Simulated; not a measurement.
# The crystal structure of CaMg₃Si₄O₁₂

CaMg₃Si₄O₁₂ (space group C2, No. 5); a = 9.728 Å, b = 8.887 Å, c = 5.249 Å and β = 107.0°. Cell and atoms were relaxed with PBEsol.

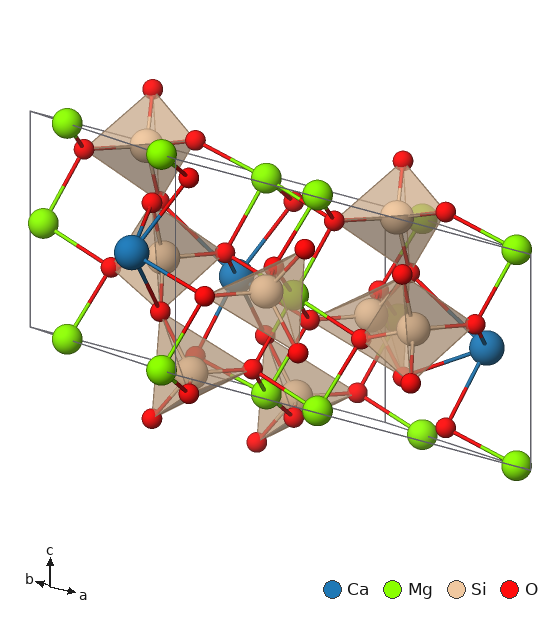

The Si atoms sit inside the shaded polyhedra. The frame is the conventional cell. Atoms beyond the cell are drawn where they complete the neighbours of those inside.

Each Ca has eight O neighbours, 2.27–2.65 Å away. Of the 6 Mg atoms in the cell, 4 have six O neighbours, 2.02–2.16 Å away, at the corners of an octahedron. The other 2 have four O neighbours, 2.02–2.03 Å away. Around each Si lie four O, at the corners of a distorted tetrahedron, 1.60–1.68 Å away. The SiO₄ tetrahedra share corners with one another. The bonds link all atoms into one three-dimensional net.

With 2 formula units in a cell of 434.0 Å³ the density is 3.19 g/cm³. The run says nothing on whether this crystal structure is the stable one.

Cost of the run (cell relaxation, PBEsol, CaMg3Si4O12, 20 atoms, k-mesh 4×4×5, cutoff 420 eV): 4.2 min of wall time on 4 threads of Arm Neoverse N1, shared host.
